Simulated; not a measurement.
# Atomic motion in the optical modes of MgI₂

MgI₂ in the trigonal space group P3̄m1, a = 4.076 Å and c = 6.677 Å. The arrows show how the atoms move in three of the vibrations at the zone centre; half a period later all arrows turn round. Modes computed with LDA by linear response (a plane-wave cutoff of 1034 eV and 6 × 6 × 4 k-points).

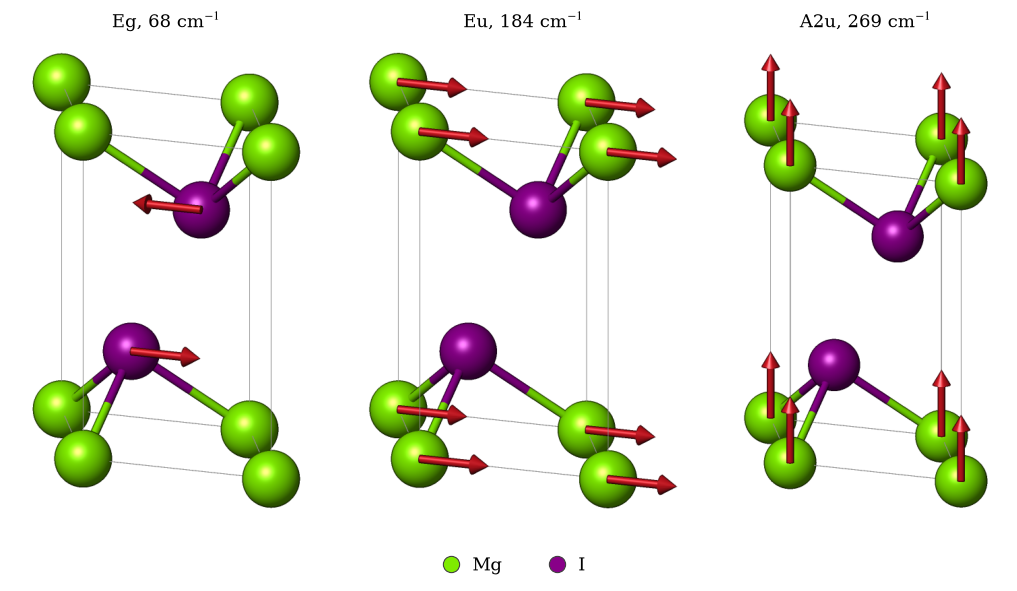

- The Eg mode at 68 cm⁻¹ is twofold, so the motion can also point elsewhere; in it the Mg atom stays at rest and the I atoms move. It is seen in Raman scattering.
- The Eu mode at 184 cm⁻¹ is twofold, so the motion can also point elsewhere; in it Mg has 91 % of the kinetic energy. It absorbs infrared light.
- The A2u mode at 269 cm⁻¹: Mg has 91 % of the kinetic energy.
- The electric field that a polar vibration sets up near the zone centre splits off a longitudinal mode at a higher frequency, which isn't drawn here.

The run (DFPT phonons and Raman tensors, LDA, MgI2, 3 atoms, k-mesh 6×6×4, cutoff 1034 eV) took 4.3 min on 8 threads of Arm Neoverse V2, shared host.
